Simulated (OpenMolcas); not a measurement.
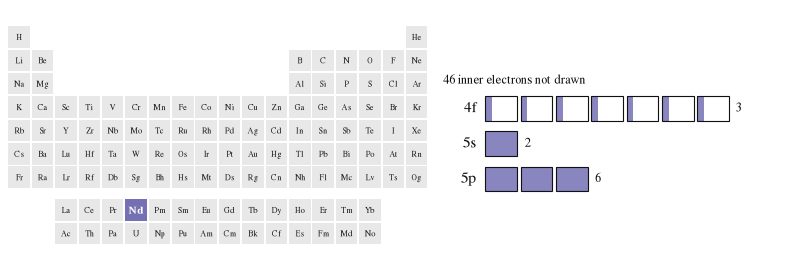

Fig. 1: Left, the place of neodymium in the periodic table; right, the outer shells of the leading configuration of the lowest level: a box for each of the 2l + 1 orbitals, shaded by the share of the shell that is filled, with the electron count at the right.

## Multiconfigurational calculation: Nd³⁺ (part 1 of 2)

System: Nd³⁺, among 4 point charges of −1.5 e at 2.67 Å, tetrahedron (Td), whose field is part of the energies.
Method: state-averaged CASSCF, active space 3 electrons in the shell 4f, basis ANO-RCC-VTZP, DKH2 scalar Hamiltonian, spin-orbit coupling by RASSI with atomic mean-field integrals (OpenMolcas).

**Key numbers**

- outcome: converged
- energy of the lowest spin-free term: −9618.30963 hartree
- energy of the lowest spin-orbit level: −9618.32654 hartree
- largest spread among components of a term: 0.1 cm⁻¹
- hardware: 1 thread of Intel Xeon @ 2.50GHz (Skylake/Cascade Lake), 12 GiB of memory available, shared host
- wall time: 85 s

**Remarks**

Without dynamic correlation the splittings between terms come out too large, often by 20 to 50 %. Caveats: high states of lower spin left out of the spin-orbit mixing; point charges have no covalency; spin-free states above about 49,000 cm⁻¹ are left out of the spin-orbit step.

**Input file**
```
&GATEWAY
Coord
1

Nd 0.0 0.0 0.0
Basis=ANO-RCC-VTZP
Group=NoSym
NoMove
AngMom=0.0 0.0 0.0
AMFI
XField
4 Angstrom 0
1.541525 1.541525 1.541525 -1.500000
1.541525 -1.541525 -1.541525 -1.500000
-1.541525 1.541525 -1.541525 -1.500000
-1.541525 -1.541525 1.541525 -1.500000
&SEWARD
&RASSCF
FileOrb=start.orb
Symmetry=1
Spin=4
nActEl=3 0 0
Inactive=27
Ras2=7
CIRoot=35 35 1
SDav=35
CIMx=300
Iter=120 100
PrWF=0.3
OrbListing=Nothing
MaxOrb=0
>>> COPY $Project.JobIph JOB001
&RASSCF
FileOrb=start.orb
Symmetry=1
Spin=2
nActEl=3 0 0
Inactive=27
Ras2=7
CIRoot=112 112 1
SDav=112
CIMx=300
Iter=120 100
PrWF=0.3
OrbListing=Nothing
MaxOrb=0
CIOnly
>>> COPY $Project.JobIph JOB002
&RASSI
NrOfJobIphs=2 35 89
1 2 3 4 5 6 7 8 9 10 11 12 13 14 15 16 17 18 19 20 21 22 23 24 25 26 27
28 29 30 31 32 33 34 35
1 2 3 4 5 6 7 8 9 10 11 12 13 14 15 16 17 18 19 20 21 22 23 24 25 26 27
28 29 30 31 32 33 34 35 36 37 38 39 40 41 42 43 44 45 46 47 48 49 50 51
52 53 54 55 56 57 58 59 60 61 62 63 64 65 66 67 68 69 70 71 72 73 74 75
76 77 78 79 80 81 82 83 84 85 86 87 88 89
IphNames
JOB001
JOB002
EJob
SpinOrbit
DIPRint=1.0
SOCoupling=1000.0
Subsets=2
Property=9
'ANGMOM' 1 'ANGMOM' 2 'ANGMOM' 3 'MLTPL  1' 1 'MLTPL  1' 2 'MLTPL  1' 3
'AMFI' 1 'AMFI' 2 'AMFI' 3
SOProperty=3
'ANGMOM' 1 'ANGMOM' 2 'ANGMOM' 3
```

The file start.orb holds starting orbitals from an earlier step. A driver script formed the levels outside the program, from RASSI's spin-orbit matrix and the active-space energies, averaged over the components of each term or state.

Launched with:
```bash
OMP_NUM_THREADS=1 MOLCAS_MEM=2252 MOLCAS_PROJECT=a pymolcas a.inp > a.log  # once for each step of the input, in one work folder
```

**The program's output (extracts)**
```
--- SEWARD ---
Basis set label: ND.ANO-RCC...8S7P5D3F2G1H.

      Electronic valence basis set:
      ------------------
      Associated Effective Charge  60.000000 au
      Associated Actual Charge     60.000000 au
      Nuclear Model: Point charge

      Shell  nPrim  nBasis  Cartesian Spherical Contaminant
         s      25       8        X
         p      22       7        X
         d      15       5                 X
         f      11       3                 X
         g       4       2                 X
         h       2       1                 X
                  Relativistic Douglas-Kroll-Hess integrals:
                    - DKH order of Hamiltonian: 2
                    - DKH order of Properties : 0
                  Atomic mean-field integrals
--- RASSCF ---
Wave function specifications:
      -----------------------------

      Number of closed shell electrons          54
      Number of electrons in active shells       3
      Max number of holes in RAS1 space          0
      Max nr of electrons in RAS3 space          0
      Number of inactive orbitals               27
      Number of active orbitals                  7
      Number of secondary orbitals              70
      Spin quantum number                      1.5
      State symmetry                             1
Orbital specifications:
      -----------------------

      Symmetry species                           1
                                                 a
      Frozen orbitals                            0
      Inactive orbitals                         27
      Active orbitals                            7
      RAS1 orbitals                              0
      RAS2 orbitals                              7
      RAS3 orbitals                              0
      Secondary orbitals                        70
      Deleted orbitals                           0
      Number of basis functions                104
      Number of CSFs                            35
      Number of root(s) required                35
      Iter CI   SX   CI       RASSCF       Energy    max ROT     max BLB   max BLB  Level Ln srch  Step   QN
          iter iter root      energy       change     param      element    value   shift minimum  type update
 Nr of preliminary CI iterations:   1
      Total energies have been shifted. Add                -9000.00 au
        1   1   12    0  -618.14693650    0.00E+00  -7.93E-02   27  43 1 -2.01E-01*  0.29   0.00    SX    NO
        2   1   12    0  -618.22824005   -8.13E-02* -4.15E-02   21  54 1  8.15E-02*  0.53   0.00    SX    NO
        3   1   11    0  -618.24080270   -1.26E-02* -1.37E-02   15  37 1 -3.15E-02*  0.43   0.00    SX    NO
        4   1   11    0  -618.24266628   -1.86E-03* -7.37E-03   21  54 1  1.31E-02*  0.47   0.00    SX    NO
        5   1   10    0  -618.24301964   -3.53E-04*  1.87E-03   19  52 1 -5.60E-03*  0.46   0.72    QN   YES
        6   1    7    0  -618.24309588   -7.62E-05*  3.53E-04   26  50 1  1.16E-03*  0.46   1.07    QN   YES
        7   1    7    0  -618.24309861   -2.73E-06*  2.01E-04   26  50 1  5.32E-04*  0.46   1.57    LS   YES
        8   1    7    0  -618.24309903   -4.15E-07* -7.50E-05   15  37 1  2.36E-04*  0.46   1.00    QN   YES
        9   1    6    0  -618.24309920   -1.72E-07*  4.01E-05   27  40 1 -7.29E-05   0.46   1.26    QN   YES
       10   1    5    0  -618.24309922   -1.58E-08*  2.74E-05   27  40 1 -1.58E-05   0.46   1.11    QN   YES
       11   1    5    0  -618.24309922   -9.75E-10  -1.12E-05   24  37 1  4.02E-06   0.46   0.98    QN   YES
      Convergence after 11 iterations
       12   1    5    0  -618.24309922   -7.46E-11  -1.12E-05   24  35 1  7.11E-07   0.46   0.98    QN   YES
      Natural orbitals and occupation numbers for root  1
      sym 1:   0.497825   0.204851   0.433891   0.497825   0.433891   0.433891   0.497825
      Natural orbitals and occupation numbers for root  2
      sym 1:   0.208303   0.704045   0.014435   0.789169   0.291750   0.569369   0.422929
      Natural orbitals and occupation numbers for root  3
      sym 1:   0.800393   0.095676   0.386046   0.584118   0.449108   0.500274   0.184385
::    RASSCF root number  1 Total energy:  -9618.30963177
::    RASSCF root number  2 Total energy:  -9618.30957867
::    RASSCF root number  3 Total energy:  -9618.30957867
::    RASSCF root number  4 Total energy:  -9618.30957867
::    RASSCF root number  5 Total energy:  -9618.30951524
::    RASSCF root number  6 Total energy:  -9618.30951524
::    RASSCF root number  7 Total energy:  -9618.30951524
::    RASSCF root number  8 Total energy:  -9618.30940791
::    RASSCF root number  9 Total energy:  -9618.30923368
::    RASSCF root number 10 Total energy:  -9618.30923368
::    RASSCF root number 11 Total energy:  -9618.30923368
::    RASSCF root number 12 Total energy:  -9618.30920661
::    RASSCF root number 13 Total energy:  -9618.30920661
::    RASSCF root number 14 Total energy:  -9618.24342455
::    RASSCF root number 15 Total energy:  -9618.24313202
::    RASSCF root number 16 Total energy:  -9618.24313202
::    RASSCF root number 17 Total energy:  -9618.24313202
::    RASSCF root number 18 Total energy:  -9618.24310421
::    RASSCF root number 19 Total energy:  -9618.24296195
::    RASSCF root number 20 Total energy:  -9618.24296195
::    RASSCF root number 21 Total energy:  -9618.24296195
::    RASSCF root number 22 Total energy:  -9618.20561748
::    RASSCF root number 23 Total energy:  -9618.20544353
::    RASSCF root number 24 Total energy:  -9618.20544353
::    RASSCF root number 25 Total energy:  -9618.20544353
::    RASSCF root number 26 Total energy:  -9618.20531899
::    RASSCF root number 27 Total energy:  -9618.20531899
::    RASSCF root number 28 Total energy:  -9618.20473952
::    RASSCF root number 29 Total energy:  -9618.20473952
::    RASSCF root number 30 Total energy:  -9618.20473952
--- RASSCF ---
Wave function specifications:
      -----------------------------

      Number of closed shell electrons          54
      Number of electrons in active shells       3
      Max number of holes in RAS1 space          0
      Max nr of electrons in RAS3 space          0
      Number of inactive orbitals               27
      Number of active orbitals                  7
      Number of secondary orbitals              70
      Spin quantum number                      0.5
      State symmetry                             1
Orbital specifications:
      -----------------------

      Symmetry species                           1
                                                 a
      Frozen orbitals                            0
      Inactive orbitals                         27
      Active orbitals                            7
      RAS1 orbitals                              0
      RAS2 orbitals                              7
      RAS3 orbitals                              0
      Secondary orbitals                        70
      Deleted orbitals                           0
      Number of basis functions                104
      Number of CSFs                           112
      Number of root(s) required               112
      Iter CI   SX   CI       RASSCF       Energy    max ROT     max BLB   max BLB  Level Ln srch  Step   QN
          iter iter root      energy       change     param      element    value   shift minimum  type update
 Nr of preliminary CI iterations:   1
        1   1    0    0 -9618.14281882    0.00E+00   0.00E+00   34  68 1 -5.98E-03*  0.00   0.00    SX    NO
      Natural orbitals and occupation numbers for root  1
      sym 1:   0.417461   0.400464   0.406392   0.433337   0.451613   0.476102   0.414631
      Natural orbitals and occupation numbers for root  2
      sym 1:   0.400995   0.407726   0.430394   0.450152   0.414072   0.418581   0.478080
      Natural orbitals and occupation numbers for root  3
      sym 1:   0.450307   0.400481   0.476149   0.405967   0.413636   0.418129   0.435331
::    RASSCF root number  1 Total energy:  -9618.24423184
::    RASSCF root number  2 Total energy:  -9618.24423184
::    RASSCF root number  3 Total energy:  -9618.24423184
::    RASSCF root number  4 Total energy:  -9618.24420648
::    RASSCF root number  5 Total energy:  -9618.24420648
::    RASSCF root number  6 Total energy:  -9618.24407950
::    RASSCF root number  7 Total energy:  -9618.24407950
::    RASSCF root number  8 Total energy:  -9618.24407950
::    RASSCF root number  9 Total energy:  -9618.24402702
::    RASSCF root number 10 Total energy:  -9618.24402702
::    RASSCF root number 11 Total energy:  -9618.24402702
::    RASSCF root number 12 Total energy:  -9618.22253636
::    RASSCF root number 13 Total energy:  -9618.22253636
::    RASSCF root number 14 Total energy:  -9618.22253636
::    RASSCF root number 15 Total energy:  -9618.22251323
::    RASSCF root number 16 Total energy:  -9618.22251323
::    RASSCF root number 17 Total energy:  -9618.22250037
::    RASSCF root number 18 Total energy:  -9618.22250037
::    RASSCF root number 19 Total energy:  -9618.22250037
::    RASSCF root number 20 Total energy:  -9618.22248559
::    RASSCF root number 21 Total energy:  -9618.21116957
::    RASSCF root number 22 Total energy:  -9618.21116957
::    RASSCF root number 23 Total energy:  -9618.21116957
::    RASSCF root number 24 Total energy:  -9618.21108464
::    RASSCF root number 25 Total energy:  -9618.21108464
::    RASSCF root number 26 Total energy:  -9618.21103774
::    RASSCF root number 27 Total energy:  -9618.21103774
::    RASSCF root number 28 Total energy:  -9618.21103774
::    RASSCF root number 29 Total energy:  -9618.21096039
::    RASSCF root number 30 Total energy:  -9618.21069364
```

(Continued in part 2.)
